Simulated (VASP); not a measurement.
# Quasiparticle energies of ZnSe (Stilleite) in VASP

How does the gap of ZnSe (Stilleite) change from the starting functional to GW? The cell is of the zinc-blende type, one of the forms listed for this formula. The start is a cell from a database of measured crystal structures.

Method: PBE, spin-orbit coupling; plane waves and PAW (Zn_GW, Se_GW), in the first sound run; inputs show where later runs differ, in VASP 6.6.1.

## 1. Starting point

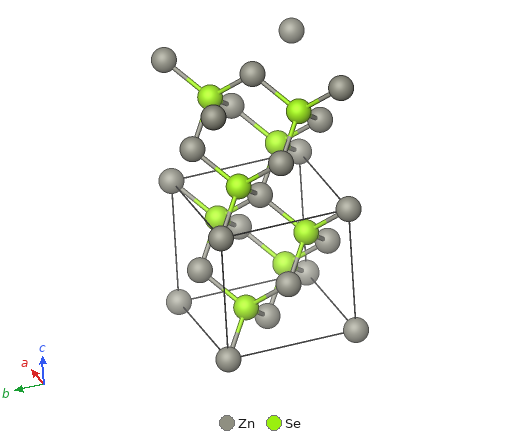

The cell as given, from a free direction (zinc grey, selenium green). 1×1×2 cells are drawn. This picture shows the conventional cell, with its axes. Bonds to atoms that aren't drawn are left out. Some periodic images of atoms are drawn too.

## 2. Ground state

The orbitals come from a self-consistent PBE run with a tight EDIFF and a narrow smearing. KPOINTS_OPT adds the bands along a path, which shows whether the mesh holds the band edges.

File INCAR:

```
SYSTEM = ZnSe
PREC = Accurate
ENCUT = 350
EDIFF = 1E-08
NELM = 100
ISMEAR = 0
SIGMA = 0.01
LREAL = .FALSE.
ALGO = Normal
GGA = PE
LNONCOLLINEAR = .TRUE.
MAGMOM = 0 0 0 0 0 0
NBANDS = 30
GGA_COMPAT = .FALSE.
LASPH = .TRUE.
LSORBIT = .TRUE.
LORBIT = 11
LWAVE = .TRUE.
LCHARG = .FALSE.
KPAR = 8
```

File POSCAR:

```
ZnSe
1.0
    0.0000000000      2.8338000000      2.8338000000
    2.8338000000      0.0000000000      2.8338000000
    2.8338000000      2.8338000000      0.0000000000
Zn Se
1 1
Direct
    0.0000000000      0.0000000000      0.0000000000
    0.2500000000      0.2500000000      0.2500000000
```

File KPOINTS:

```
Automatic mesh
0
Gamma
4 4 4
0 0 0
```

File KPOINTS_OPT:

```
Line mode
12
Line-mode
Reciprocal
  0.00000000   0.00000000   0.00000000 GAMMA
  0.50000000   0.00000000   0.50000000 X

  0.50000000   0.00000000   0.50000000 X
  0.50000000   0.25000000   0.75000000 W

  0.50000000   0.25000000   0.75000000 W
  0.37500000   0.37500000   0.75000000 K

  0.37500000   0.37500000   0.75000000 K
  0.00000000   0.00000000   0.00000000 GAMMA

  0.00000000   0.00000000   0.00000000 GAMMA
  0.50000000   0.50000000   0.50000000 L

  0.50000000   0.50000000   0.50000000 L
  0.62500000   0.25000000   0.62500000 U

  0.62500000   0.25000000   0.62500000 U
  0.50000000   0.25000000   0.75000000 W

  0.50000000   0.25000000   0.75000000 W
  0.50000000   0.50000000   0.50000000 L

  0.50000000   0.50000000   0.50000000 L
  0.37500000   0.37500000   0.75000000 K

  0.62500000   0.25000000   0.62500000 U
  0.50000000   0.00000000   0.50000000 X
```

Potentials, in the order of the species: Zn_GW and Se_GW (PBE family, release 64).

Command:

```bash
$ mpirun -np 8 vasp_ncl
```

The program printed:

```text
[banner, memory and clock lines left out]
running    8 mpi-ranks, on    1 nodes
 distrk:  each k-point on    1 cores,    8 groups
 distr:  one band on    1 cores,    1 groups

 POSCAR found type information on POSCAR ZnSe
 POSCAR found :  2 types and       2 ions
|                                                                             |
|           W    W    AA    RRRRR   N    N  II  N    N   GGGG   !!!           |
|           W    W   A  A   R    R  NN   N  II  NN   N  G    G  !!!           |
|           W    W  A    A  R    R  N N  N  II  N N  N  G       !!!           |
|           W WW W  AAAAAA  RRRRR   N  N N  II  N  N N  G  GGG   !            |
|           WW  WW  A    A  R   R   N   NN  II  N   NN  G    G                |
|           W    W  A    A  R    R  N    N  II  N    N   GGGG   !!!           |
|                                                                             |
|     For optimal performance we recommend to set                             |
|       NCORE = 2 up to number-of-cores-per-socket                            |
|     NCORE specifies how many cores store one orbital (NPAR=cpu/NCORE).      |
|     This setting can greatly improve the performance of VASP for DFT.       |
|     The default, NCORE=1 might be grossly inefficient on modern             |
|     multi-core architectures or massively parallel machines. Do your        |
|     Unfortunately you need to use the default for GW and RPA                |
|     calculations (for HF NCORE is supported but not extensively tested      |
|     yet).                                                                   |
|                                                                             |

 LDA part: xc-table for (Slater+PW92), standard interpolation
 POSCAR, INCAR and KPOINTS ok, starting setup
 FFT: planning ... GRIDC
 FFT: planning ... GRID_SOFT
 FFT: planning ... GRID
 WAVECAR not read
 entering main loop
       N       E                     dE             d eps       ncg     rms          rms(c)
DAV:   1     0.153703943196E+03    0.15370E+03   -0.62219E+03   656   0.156E+03
DAV:   2     0.214035141694E+02   -0.13230E+03   -0.12302E+03   676   0.351E+02
DAV:   3    -0.473857722791E+01   -0.26142E+02   -0.25398E+02   844   0.169E+02
DAV:   4    -0.626124708443E+01   -0.15227E+01   -0.15178E+01   954   0.462E+01
DAV:   5    -0.629437586737E+01   -0.33129E-01   -0.33126E-01   856   0.635E+00    0.257E+00
DAV:   6    -0.600518217124E+01    0.28919E+00   -0.57514E-01   930   0.510E+01    0.126E+00
DAV:   7    -0.598437417373E+01    0.20808E-01   -0.30413E-01   960   0.987E+00    0.564E-01
DAV:   8    -0.598425317837E+01    0.12100E-03   -0.58374E-03  1074   0.192E+00    0.304E-01
DAV:   9    -0.598471881358E+01   -0.46564E-03   -0.22642E-03   944   0.548E-01    0.403E-02
DAV:  10    -0.598475817827E+01   -0.39365E-04   -0.10252E-04   954   0.175E-01    0.247E-02
DAV:  11    -0.598478913894E+01   -0.30961E-04   -0.22555E-05   768   0.377E-02    0.124E-02
DAV:  12    -0.598479989430E+01   -0.10755E-04   -0.14389E-05   736   0.365E-02    0.169E-03
DAV:  13    -0.598480053748E+01   -0.64318E-06   -0.86240E-07   984   0.262E-02    0.927E-04
DAV:  14    -0.598480072533E+01   -0.18785E-06   -0.15106E-07   944   0.932E-03    0.348E-04
DAV:  15    -0.598480073646E+01   -0.11134E-07   -0.56973E-09   658   0.248E-03    0.155E-04
DAV:  16    -0.598480074581E+01   -0.93498E-08   -0.11403E-08   652   0.137E-03
   1 F= -.59848007E+01 E0= -.59848007E+01  d E =-.100447E-55  mag=     0.0000     0.0000     0.0000
 Start KPOINTS_OPT (optional k-point list driver)
k-point batch [1-10\120]
       N       E                     dE             ncg
DAV:   1     0.114880823475E+04   -0.51021E+03      630
DAV:   2    -0.219168134056E+03   -0.13680E+04      706
DAV:   3    -0.481187641565E+03   -0.26202E+03      794
DAV:   4    -0.497219659803E+03   -0.16032E+02      944
DAV:   5    -0.497547262872E+03   -0.32760E+00      842
DAV:   6    -0.497555994272E+03   -0.87314E-02      976
DAV:   7    -0.497556149405E+03   -0.15513E-03      896
DAV:   8    -0.497556153866E+03   -0.44614E-05      944
DAV:   9    -0.497556153961E+03   -0.95104E-07      874
DAV:  10    -0.497556153963E+03   -0.23098E-08      584
[...]
k-point batch [111-120\120]
       N       E                     dE             ncg
DAV:   1     0.104608490859E+04   -0.41081E+04      650
DAV:   2    -0.283119705408E+03   -0.13292E+04      674
DAV:   3    -0.559738539749E+03   -0.27662E+03      800
DAV:   4    -0.575262336749E+03   -0.15524E+02      986
DAV:   5    -0.575548549847E+03   -0.28621E+00      924
DAV:   6    -0.575555106605E+03   -0.65568E-02      986
DAV:   7    -0.575555276650E+03   -0.17004E-03      898
DAV:   8    -0.575555281228E+03   -0.45778E-05      954
DAV:   9    -0.575555281408E+03   -0.18014E-06      912
DAV:  10    -0.575555281411E+03   -0.33904E-08      682
 writing wavefunctions
```

Elapsed: 15 s, on 8 MPI ranks of Intel Xeon 6975P-C (Granite Rapids), shared host; peak memory 1.6 GiB; 2 min of CPU time.

Lines that name or quote the potential files are left out of all logs, and their timing lines are given in words.

OUTCAR, selected parts (step 2):

```text
ion  position               nearest neighbor table
   1  0.000  0.000  0.000-   2 2.45   2 2.45   2 2.45   2 2.45
   2  0.250  0.250  0.250-   1 2.45   1 2.45   1 2.45   1 2.45

  LATTYP: Found a face centered cubic cell.
 ALAT       =     5.6676000000

 Subroutine GETGRP returns: Found 24 space group operations
 (whereof 24 operations were pure point group operations)

The static configuration has the point symmetry T_d .

 Found     10 irreducible k-points:

   k-points           NKPTS =     10   k-points in BZ     NKDIM =     10   number of bands    NBANDS=     30

   dimension x,y,z NGX =    24 NGY =   24 NGZ =   24
   dimension x,y,z NGXF=    48 NGYF=   48 NGZF=   48

   ENCUT  =  350.0 eV  25.72 Ry    5.07 a.u.   6.11  6.11  6.11*2*pi/ulx,y,z

   NELECT =      18.0000    total number of electrons

 k-points in reciprocal lattice and weights: Automatic mesh
   0.00000000  0.00000000  0.00000000       0.016
   0.25000000  0.00000000  0.00000000       0.062
  -0.25000000  0.00000000  0.00000000       0.062
   0.50000000  0.00000000  0.00000000       0.062
   0.25000000  0.25000000  0.00000000       0.094
   0.50000000  0.25000000  0.00000000       0.188
   0.50000000 -0.25000000  0.00000000       0.188
  -0.25000000  0.25000000  0.00000000       0.188
   0.50000000  0.50000000  0.00000000       0.047
  -0.25000000  0.50000000  0.25000000       0.094

 average (electrostatic) potential at core
       1 -65.3347       2 -54.8673

 E-fermi :   2.9104

 k-point     1 :       0.0000    0.0000    0.0000
  band No.  band energies     occupation
    ...
     14       2.4234      1.00000
     15       2.8007      1.00000
     16       2.8007      1.00000
     17       2.8007      1.00000
     18       2.8007      1.00000
     19       3.9427      0.00000
     20       3.9427      0.00000
     21       8.3542      0.00000
     22       8.3542      0.00000
     23       8.5029      0.00000
    ...

 k-point     2 :       0.2500    0.0000    0.0000
  band No.  band energies     occupation
    ...
     14      -0.3844      1.00000
     15       2.0800      1.00000
     16       2.0800      1.00000
     17       2.3066      1.00000
     18       2.3202      1.00000
     19       5.4024      0.00000
     20       5.4024      0.00000
     21       9.0369      0.00000
     22       9.0369      0.00000
     23       9.1330      0.00000
    ...

 k-point     3 :      -0.2500    0.0000    0.0000
  band No.  band energies     occupation
    ...
     14      -0.3844      1.00000
     15       2.0800      1.00000
     16       2.0800      1.00000
     17       2.3066      1.00000
     18       2.3202      1.00000
     19       5.4024      0.00000
     20       5.4024      0.00000
     21       9.0369      0.00000
     22       9.0369      0.00000
     23       9.1330      0.00000
    ...

  Total        0.6897409      0.6897409      0.6897409      0.0000000     -0.0000000     -0.0000000
  in kB       24.2805765     24.2805765     24.2805765      0.0000000     -0.0000000     -0.0000000
  external PRESSURE =      24.2805765 kB  Pullay stress =       0.0000000 kB

  energy-cutoff  :      350.00
  volume of cell :       45.51
      direct lattice vectors                 reciprocal lattice vectors
     0.000000000  2.833800000  2.833800000    -0.176441527  0.176441527  0.176441527
     2.833800000  0.000000000  2.833800000     0.176441527 -0.176441527  0.176441527
     2.833800000  2.833800000  0.000000000     0.176441527  0.176441527 -0.176441527

 POSITION                                       TOTAL-FORCE (eV/Angst)
 -----------------------------------------------------------------------------------
      0.00000      0.00000      0.00000        -0.000000     -0.000000      0.000000
      1.41690      1.41690      1.41690         0.000000      0.000000     -0.000000
 -----------------------------------------------------------------------------------
    total drift:                               -0.000001     -0.000001     -0.000001

  FREE ENERGIE OF THE ION-ELECTRON SYSTEM (eV)
  ---------------------------------------------------
  free  energy   TOTEN  =        -5.9848007458 eV

  energy  without entropy=       -5.9848007458  energy(sigma->0) =       -5.98480075

 Spin-Orbit-Coupling matrix elements
 Ion:    1  E_soc:     -0.0129031
 Ion:    2  E_soc:     -0.0429415

 total charge
# of ion       s       p       d       tot
------------------------------------------
    1        0.507   0.438   9.763  10.708
    2        1.417   2.401   0.029   3.847
--------------------------------------------------
tot          1.924   2.839   9.792  14.555

 magnetization (x)
# of ion       s       p       d       tot
------------------------------------------
    1        0.000  -0.000  -0.000   0.000
    2        0.000   0.000   0.000   0.000
--------------------------------------------------
tot          0.000   0.000  -0.000   0.000

 magnetization (y)
# of ion       s       p       d       tot
------------------------------------------
    1        0.000  -0.000   0.000  -0.000
    2        0.000   0.000  -0.000   0.000
--------------------------------------------------
tot          0.000   0.000   0.000   0.000

 magnetization (z)
# of ion       s       p       d       tot
------------------------------------------
    1        0.000  -0.000   0.000   0.000
    2       -0.000   0.000  -0.000   0.000
--------------------------------------------------
tot          0.000  -0.000   0.000   0.000

[... 3 further parts left out ...]
```

LASPH is switched on together with spin-orbit coupling, so the change from the scalar run holds both.

Numbers from this step:

```yaml
free_energy_toten: -5.985 eV
fermi_energy: 2.910 eV
pressure: 2.428 GPa
least_gap_on_mesh_and_path: 1.142 eV
least_direct_gap_on_mesh_and_path: 1.142 eV
```

The spin moment in the PAW sphere vanishes on all atoms.

On-site spin-orbit energy by atom:

```
atom  on-site spin-orbit energy (eV)
 Zn1                         -0.0129
 Se2                         -0.0429
```

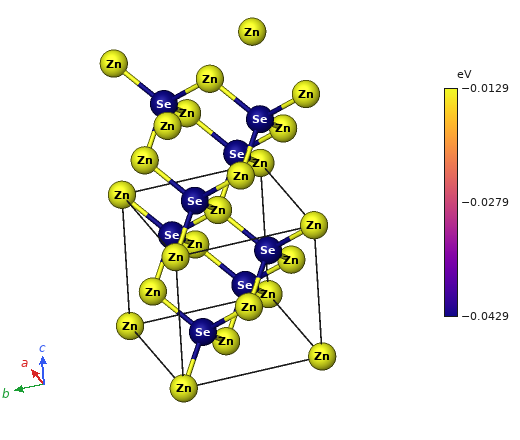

Atoms coloured by on-site spin-orbit energy. Bonds to atoms that aren't drawn are left out. 1×1×2 conventional cells are drawn. Some periodic images of atoms are drawn too.

The highest empty bands on the path are converged less tightly, to about 0.1 eV. Electronic bands along the path, in eV, zero at the valence-band top; v1 is the highest filled band, c1 the lowest empty one:

```
    point     v4     v3     v2     v1    c1    c2    c3    c4
        Γ   0.00   0.00   0.00   0.00  1.14  1.14  5.55  5.55
        X  -2.40  -2.40  -2.23  -2.23  2.84  2.84  3.32  3.32
        W  -3.00  -2.83  -2.78  -2.77  5.24  5.34  5.42  5.50
        K  -3.28  -3.17  -1.92  -1.92  3.44  3.44  5.40  5.51
        Γ   0.00   0.00   0.00   0.00  1.14  1.14  5.55  5.55
        L  -1.11  -1.11  -0.88  -0.88  2.40  2.40  6.20  6.20
        U  -3.28  -3.17  -1.92  -1.92  3.44  3.44  5.40  5.51
        W  -3.00  -2.83  -2.78  -2.77  5.24  5.34  5.42  5.50
        L  -1.11  -1.11  -0.88  -0.88  2.40  2.40  6.20  6.20
        K  -3.28  -3.17  -1.92  -1.92  3.44  3.44  5.40  5.51
jump to U  -3.28  -3.17  -1.92  -1.92  3.44  3.44  5.40  5.51
        X  -2.40  -2.40  -2.23  -2.23  2.84  2.84  3.32  3.32
```

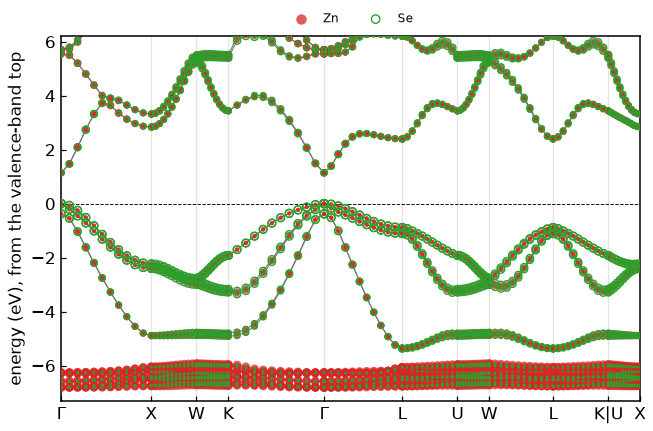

Electronic bands along the path; dots are coloured as in the legend, and their area grows with the weight.

The cell has a gap of 1.14 eV on mesh and path and a pressure of +2.4 GPa, which holds the misfit of the given cell and coordinates with this functional, and any error of cutoff, mesh and data sets.

## 3. Empty bands, SOC yes, program vasp ncl

ALGO = Exact makes the empty bands from the converged ground state in one step. LOPTICS writes the k-derivatives of the orbitals (WAVEDER), which give the long-wavelength limit of the screening.

File INCAR:

```
SYSTEM = ZnSe
PREC = Accurate
ENCUT = 350
ISMEAR = 0
SIGMA = 0.01
LREAL = .FALSE.
GGA = PE
LNONCOLLINEAR = .TRUE.
MAGMOM = 0 0 0 0 0 0
NBANDS = 272
GGA_COMPAT = .FALSE.
LASPH = .TRUE.
LSORBIT = .TRUE.
ALGO = Exact
NELM = 1
LWAVE = .TRUE.
LCHARG = .FALSE.
LOPTICS = .TRUE.
NEDOS = 1000
CSHIFT = 0.1
```

POSCAR is that of step 2.

KPOINTS is that of step 2.

Command:

```bash
$ mpirun -np 8 vasp_ncl
```

The program printed:

```text
[banner, memory and clock lines left out]
running    8 mpi-ranks, on    1 nodes
 distrk:  each k-point on    8 cores,    1 groups
 distr:  one band on    1 cores,    8 groups

 POSCAR found type information on POSCAR ZnSe
 POSCAR found :  2 types and       2 ions
 [... a notice as in an earlier step ...]

 LDA part: xc-table for (Slater+PW92), standard interpolation
 found WAVECAR, reading the header
  number of bands has changed, file:    30 present:   272
  trying to continue reading WAVECAR, but it might fail
 POSCAR, INCAR and KPOINTS ok, starting setup
 FFT: planning ... GRIDC
 FFT: planning ... GRID_SOFT
 FFT: planning ... GRID
 reading WAVECAR
 random initialization beyond band           30
 the WAVECAR file was read successfully
 initial charge from wavefunction
 entering main loop
       N       E                     dE             d eps       ncg     rms          rms(c)
DIA:   1    -0.598480074867E+01   -0.59848E+01    0.00000E+00     0   0.000E+00
   1 F= -.59848007E+01 E0= -.59848007E+01  d E =-.101756E-22  mag=    -0.0000     0.0000     0.0000
 writing wavefunctions
 optical routines
 imaginary and real dielectric function
 recalculating local potential from charge density
 direction            1
 direction            2
 direction            3
```

Run time: 9.4 s. Hardware: 8 MPI ranks; peak memory 1.6 GiB; 71 s of CPU time.

Parts of OUTCAR (step 3):

```text
The static configuration has the point symmetry T_d .

 Found     10 irreducible k-points:

   k-points           NKPTS =     10   k-points in BZ     NKDIM =     10   number of bands    NBANDS=    272

   NELECT =      18.0000    total number of electrons

 E-fermi :   2.8673

 k-point     6 :       0.5000    0.2500    0.0000
  band No.  band energies     occupation
    ...
     14      -1.9049      1.00000
     15       0.1797      1.00000
     16       0.2560      1.00000
     17       1.0842      1.00000
     18       1.0883      1.00000
     19       6.4006      0.00000
     20       6.4134      0.00000
     21       8.2011      0.00000
     22       8.3080      0.00000
     23      10.1596      0.00000
    ...

  Total        0.6898120      0.6898120      0.6898120      0.0000000      0.0000000      0.0000000
  in kB       24.2830796     24.2830796     24.2830796      0.0000000      0.0000000      0.0000000
  external PRESSURE =      24.2830796 kB  Pullay stress =       0.0000000 kB

 POSITION                                       TOTAL-FORCE (eV/Angst)
 -----------------------------------------------------------------------------------
      0.00000      0.00000      0.00000        -0.000000     -0.000000     -0.000000
      1.41690      1.41690      1.41690         0.000000      0.000000      0.000000
 -----------------------------------------------------------------------------------
    total drift:                               -0.000001     -0.000001     -0.000001

  FREE ENERGIE OF THE ION-ELECTRON SYSTEM (eV)
  ---------------------------------------------------
  free  energy   TOTEN  =        -5.9848007487 eV

  energy  without entropy=       -5.9848007487  energy(sigma->0) =       -5.98480075

 plasma frequency squared (from intraband transitions) (eV^2)
  --------------------------------------------------------------------------------------
       0.000      -0.000       0.000
       0.000       0.000       0.000
      -0.000       0.000       0.000

 Spin-Orbit-Coupling matrix elements
 Ion:    1  E_soc:     -0.0129031
 Ion:    2  E_soc:     -0.0429413

[... 12 parts as in an earlier step ...]

[... 1 further part left out ...]
```

WAVECAR now holds 272 bands for 18 electrons. Its independent-particle dielectric tensor has xx, yy, zz = 15.2, 15.2, 15.2 on this mesh, which isn't tested for convergence in mesh or bands and lacks local fields.

(Part 1 of 3 ends here.)

[Lines on the potential files, build, host, timing and source positions are cut from VASP's logs without a mark.]

[Logs are printed without paths, hosts, clocks, repeated set-up lines and the standing remarks that a program may print on its own settings, such as how far it seeks lower states.]

[Hosts, paths, dates, database ids (printed as entryN), source tags and the programs' standing remarks are cut or masked in the printed files.]

[Pressures printed for these runs are not shown converged in the cutoff: they can be off by several GPa and have the wrong sign.]

[In band tables of VASP the shares of atoms and orbitals are scaled to a sum of 1 inside the atoms' spheres.]
